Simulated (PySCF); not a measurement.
Energy and gradient calculation of CHBrClF

System: CHBrClF, SMILES FC(Cl)Br.
Method: BLYP/6-311G**, RKS (PySCF 2.14.0).

The geometry comes from this level: PBE0-D4/def2-TZVP. Figures and captions count atoms from 1; the log counts them from 0 in places.

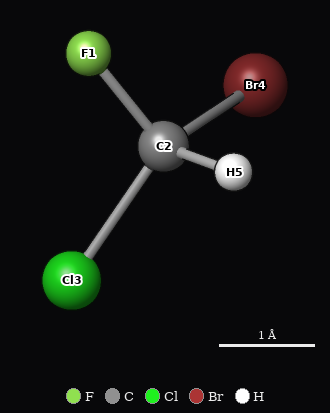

Figure 1. The input geometry (ball-and-stick view, seen at a tilt; atoms are numbered from 1 in the order of the input). Bond lengths as drawn: Br–C 1.93 Å, C–Cl 1.75 Å, C–F 1.34 Å and C–H 1.09 Å.

### Results in brief

| quantity | value |
| --- | --- |
| outcome | converged |
| total energy | −3172.906703 hartree |
| basis functions | 112 |
| largest force | 1.274 eV/Å |
| HOMO | −7.11 eV |
| LUMO | −1.92 eV |
| dipole moment | 1.26 D |
| hardware | 1 thread of Arm Neoverse V2, 24 GiB of memory available, shared host |
| wall time | 33 s |
| peak memory | 1.1 GiB |

### Input (job.py)
```python
import pyscf.grad
from pyscf import gto, dft

molecule = gto.M(
    atom=[
    ('F', (-0.468900, 0.166900, 1.292700)),
    ('C', (0.049600, 0.103800, 0.059700)),
    ('Cl', (1.396100, -1.018300, 0.038800)),
    ('Br', (-1.333700, -0.411000, -1.190000)),
    ('H', (0.406800, 1.084900, -0.242500)),
],
    verbose=4,
    max_memory=1860,
    spin=0,
    basis='6-311g**',
)

mf = dft.RKS(molecule, xc='blyp')
mf.conv_tol = 1e-10
mf.grids.level = 5
mf.kernel()
if not mf.converged:
    mf = mf.newton().run(mf.mo_coeff, mf.mo_occ)

etot = mf.e_tot
print('E(%s) = %.9f' % ('BLYP', etot))
grad = mf.Gradients().kernel()
dip = mf.dip_moment()
pop, q = mf.mulliken_pop()
```

Command:
```bash
OMP_NUM_THREADS=1 python job.py
```

### What the program printed
```
PySCF version 2.14.0

[INPUT] num. atoms = 5
[INPUT] num. electrons = 68
[INPUT] charge = 0
[INPUT] spin (= nelec alpha-beta = 2S) = 0
[INPUT] symmetry False subgroup None
[INPUT] Mole.unit = angstrom
[INPUT] Symbol           X                Y                Z      unit          X                Y                Z       unit  Magmom
[INPUT]  1 F     -0.468900000000   0.166900000000   1.292700000000 AA   -0.886092579809   0.315395290190   2.442848961225 Bohr   0.0
[INPUT]  2 C      0.049600000000   0.103800000000   0.059700000000 AA    0.093730415778   0.196153571730   0.112816649637 Bohr   0.0
[INPUT]  3 Cl     1.396100000000  -1.018300000000   0.038800000000 AA    2.638246642505  -1.924308112645   0.073321373633 Bohr   0.0
[INPUT]  4 Br    -1.333700000000  -0.411000000000  -1.190000000000 AA   -2.520327732332  -0.776677437196  -2.248774088232 Bohr   0.0
[INPUT]  5 H      0.406800000000   1.084900000000  -0.242500000000 AA    0.768740587473   2.050163872541  -0.458258585207 Bohr   0.0

nuclear repulsion = 323.077509646316
number of shells = 50
number of NR pGTOs = 202
number of NR cGTOs = 112
basis = 6-311g**
ecp = {}

******** <class 'pyscf.dft.rks.RKS'> ********
method = RKS
initial guess = minao
damping factor = 0
level_shift factor = 0
DIIS = <class 'pyscf.scf.diis.CDIIS'>
diis_start_cycle = 1
diis_space = 8
diis_damp = 0
SCF conv_tol = 1e-10
SCF conv_tol_grad = None
SCF max_cycles = 50
direct_scf = True
direct_scf_tol = 1e-13
XC library pyscf.dft.libxc version 7.0.0
    S. Lehtola, C. Steigemann, M. J.T. Oliveira, and M. A.L. Marques.,  SoftwareX 7, 1–5 (2018)
XC functionals = blyp
    A. D. Becke.,  Phys. Rev. A 38, 3098 (1988)
    C. Lee, W. Yang, and R. G. Parr.,  Phys. Rev. B 37, 785 (1988)
    B. Miehlich, A. Savin, H. Stoll, and H. Preuss.,  Chem. Phys. Lett. 157, 200 (1989)
radial grids:
    Treutler-Ahlrichs [JCP 102, 346 (1995); DOI:10.1063/1.469408] (M4) radial grids

becke partition: Becke, JCP 88, 2547 (1988); DOI:10.1063/1.454033
pruning grids: <function nwchem_prune>
grids dens level: 5
symmetrized grids: False
atomic radii adjust function: <function treutler_atomic_radii_adjust>
small_rho_cutoff = 0
Set gradient conv threshold to 1e-05
Initial guess from minao.
tot grids = 198184
init E= -3169.72111101728
  HOMO = -0.274653282549451  LUMO = -0.0576447113816523  gap/eV = 5.90510
cycle= 1 E= -3172.81718785329  delta_E= -3.1  |g|= 2.25  |ddm|= 2.09
  HOMO = -0.257246890689492  LUMO = -0.113838711212898  gap/eV = 3.90234
cycle= 2 E= -3172.59027950901  delta_E= 0.227  |g|= 1.59  |ddm|= 1.13
  HOMO = -0.229739156857701  LUMO = -0.0177344660243364  gap/eV = 5.76894
cycle= 3 E= -3172.68090116581  delta_E= -0.0906  |g|= 1.15  |ddm|= 1.35
  HOMO = -0.259220248225894  LUMO = -0.0760779094124202  gap/eV = 4.98356
cycle= 4 E= -3172.89977037418  delta_E= -0.219  |g|= 0.243  |ddm|= 0.695
  HOMO = -0.265226973731079  LUMO = -0.0699224878910396  gap/eV = 5.31451
cycle= 5 E= -3172.90539631543  delta_E= -0.00563  |g|= 0.0789  |ddm|= 0.194
  HOMO = -0.260277212725429  LUMO = -0.0715624661427483  gap/eV = 5.13519
cycle= 6 E= -3172.90639724491  delta_E= -0.001  |g|= 0.035  |ddm|=  0.1
  HOMO = -0.260723372353279  LUMO = -0.0700328134509096  gap/eV = 5.18895
cycle= 7 E= -3172.90668894287  delta_E= -0.000292  |g|= 0.00813  |ddm|= 0.0342
  HOMO = -0.261281864964905  LUMO = -0.0704774963017869  gap/eV = 5.19205
cycle= 8 E= -3172.90670229623  delta_E= -1.34e-05  |g|= 0.00185  |ddm|= 0.00915
  HOMO = -0.261255658465016  LUMO = -0.0704974073095017  gap/eV = 5.19080
cycle= 9 E= -3172.90670313294  delta_E= -8.37e-07  |g|= 0.000371  |ddm|= 0.00218
  HOMO = -0.261211010514091  LUMO = -0.0704619286515495  gap/eV = 5.19055
cycle= 10 E= -3172.90670316105  delta_E= -2.81e-08  |g|= 5.94e-05  |ddm|= 0.000403
  HOMO = -0.261217307101339  LUMO = -0.0704648954725797  gap/eV = 5.19064
cycle= 11 E= -3172.90670316184  delta_E= -7.81e-10  |g|= 1.49e-05  |ddm|= 6.19e-05
  HOMO = -0.261217325900929  LUMO = -0.0704646718727069  gap/eV = 5.19064
cycle= 12 E= -3172.90670316188  delta_E= -4.82e-11  |g|= 2.74e-06  |ddm|= 1.94e-05
  HOMO = -0.261217022458167  LUMO = -0.0704646248481025  gap/eV = 5.19064
```

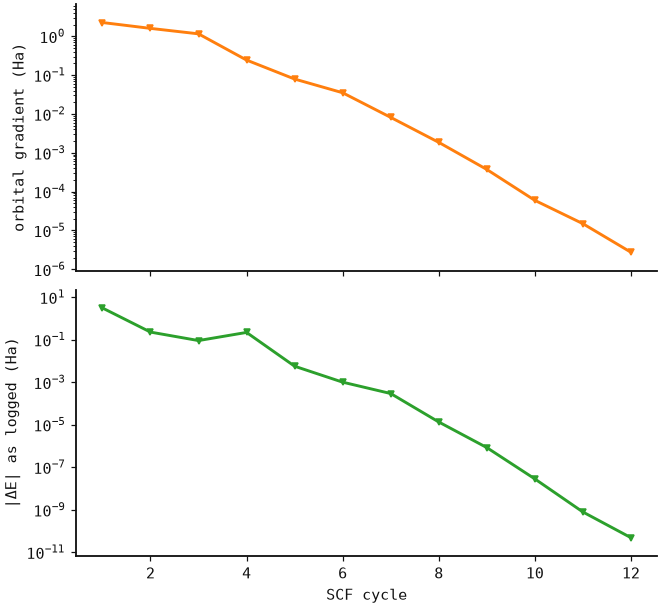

Figure 2. Convergence of the self-consistent field: orbital gradient and size of the energy change against the SCF cycle. The residual falls at every step.

```
Extra cycle  E= -3172.90670316188  delta_E= 1.82e-12  |g|= 3.35e-06  |ddm|= 6.38e-06
converged SCF energy = -3172.90670316188
E(BLYP) = -3172.906703162

******** <class 'pyscf.grad.rks.Gradients'> for <class 'pyscf.dft.rks.RKS'> ********
unit = Eh/Bohr
grid_response = False
--------------- RKS gradients ---------------
         x                y                z
0 F     0.0084186091    -0.0019053467    -0.0208778185
1 C    -0.0026626087    -0.0131628311     0.0058246791
2 Cl    -0.0201269490     0.0144589651    -0.0003730762
3 Br     0.0159812179     0.0042291294     0.0140902244
4 H    -0.0016057102    -0.0036231538     0.0013371615
----------------------------------------------
Dipole moment(X, Y, Z, Debye):  0.40781,  1.09549, -0.46461
 ** Mulliken pop  **
pop of  0 F 1s            1.07869
pop of  0 F 2s            0.91554
pop of  0 F 3s            1.09645
pop of  0 F 4s            0.84582
pop of  0 F 2px           0.41758
pop of  0 F 2py           0.43723
pop of  0 F 2pz           0.34147
pop of  0 F 3px           0.79494
pop of  0 F 3py           0.82496
pop of  0 F 3pz           0.67837
pop of  0 F 4px           0.60554
pop of  0 F 4py           0.63563
pop of  0 F 4pz           0.47110
pop of  0 F 3dxy          0.00022
pop of  0 F 3dyz          0.00104
pop of  0 F 3dz^2         0.00235
pop of  0 F 3dxz          0.00181
pop of  0 F 3dx2-y2       0.00021
pop of  1 C 1s            1.10546
pop of  1 C 2s            0.88292
pop of  1 C 3s            0.82145
pop of  1 C 4s            0.38779
pop of  1 C 2px           0.18211
pop of  1 C 2py           0.22789
pop of  1 C 2pz           0.17463
pop of  1 C 3px           0.47596
pop of  1 C 3py           0.54971
pop of  1 C 3pz           0.42902
pop of  1 C 4px           0.20602
pop of  1 C 4py           0.29417
pop of  1 C 4pz           0.15916
pop of  1 C 3dxy          0.02343
pop of  1 C 3dyz          0.02666
pop of  1 C 3dz^2         0.03923
pop of  1 C 3dxz          0.03666
pop of  1 C 3dx2-y2       0.01922
pop of  2 Cl 1s           0.77775
pop of  2 Cl 2s           1.18713
pop of  2 Cl 3s           0.88846
pop of  2 Cl 4s           1.09567
pop of  2 Cl 5s           1.04397
pop of  2 Cl 6s           0.97019
pop of  2 Cl 2px          2.47119
pop of  2 Cl 2py          2.47677
pop of  2 Cl 2pz          2.48661
pop of  2 Cl 3px         -0.50446
pop of  2 Cl 3py         -0.50818
pop of  2 Cl 3pz         -0.51464
pop of  2 Cl 4px          0.34386
pop of  2 Cl 4py          0.36555
pop of  2 Cl 4pz          0.40213
pop of  2 Cl 5px          0.86949
pop of  2 Cl 5py          0.93899
pop of  2 Cl 5pz          1.07271
pop of  2 Cl 6px          0.28742
pop of  2 Cl 6py          0.35358
pop of  2 Cl 6pz          0.47947
pop of  2 Cl 3dxy         0.01297
pop of  2 Cl 3dyz         0.00161
pop of  2 Cl 3dz^2        0.00464
pop of  2 Cl 3dxz         0.00281
pop of  2 Cl 3dx2-y2      0.00564
pop of  3 Br 1s           0.74807
pop of  3 Br 2s           1.21070
pop of  3 Br 3s           1.18722
pop of  3 Br 4s           0.79692
pop of  3 Br 5s           1.00874
pop of  3 Br 6s           1.01700
pop of  3 Br 7s           1.33850
pop of  3 Br 8s           0.64650
pop of  3 Br 2px          0.15850
pop of  3 Br 2py          0.15876
pop of  3 Br 2pz          0.15857
pop of  3 Br 3px          1.83159
pop of  3 Br 3py          1.83146
pop of  3 Br 3pz          1.83155
pop of  3 Br 4px          1.60230
pop of  3 Br 4py          1.61235
pop of  3 Br 4pz          1.60501
pop of  3 Br 5px          0.36127
pop of  3 Br 5py          0.35271
pop of  3 Br 5pz          0.35949
pop of  3 Br 6px          0.29183
pop of  3 Br 6py          0.33536
pop of  3 Br 6pz          0.30076
pop of  3 Br 7px          0.86558
pop of  3 Br 7py          1.02854
pop of  3 Br 7pz          0.92098
pop of  3 Br 8px          0.38534
pop of  3 Br 8py          0.57871
pop of  3 Br 8pz          0.43247
pop of  3 Br 3dxy         1.54489
pop of  3 Br 3dyz         1.54504
pop of  3 Br 3dz^2        1.54451
pop of  3 Br 3dxz         1.54493
pop of  3 Br 3dx2-y2      1.54491
pop of  3 Br 4dxy         0.42852
pop of  3 Br 4dyz         0.42840
pop of  3 Br 4dz^2        0.42878
pop of  3 Br 4dxz         0.42842
pop of  3 Br 4dx2-y2      0.42852
pop of  3 Br 5dxy         0.03225
pop of  3 Br 5dyz         0.03032
pop of  3 Br 5dz^2        0.03105
pop of  3 Br 5dxz         0.04145
pop of  3 Br 5dx2-y2      0.03192
pop of  4 H 1s            0.28380
pop of  4 H 2s            0.44545
pop of  4 H 3s            0.05591
pop of  4 H 2px           0.00533
pop of  4 H 2py           0.01302
pop of  4 H 2pz           0.00398
 ** Mulliken atomic charges  **
charge of    0F =     -0.14896
charge of    1C =     -0.04149
charge of    2Cl =     -0.01133
charge of    3Br =      0.00927
charge of    4H =      0.19251
```

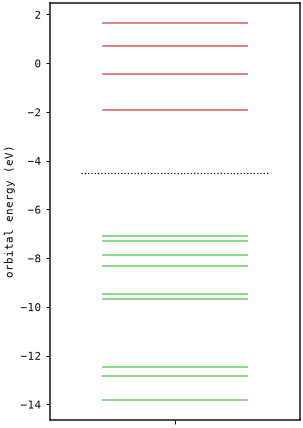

Figure 3. Orbital energies near the frontier; the dotted line parts filled from empty levels, and levels within 0.02 eV of each other stand side by side. Highest filled −7.11 eV, lowest empty −1.92 eV, 5.19 eV apart.
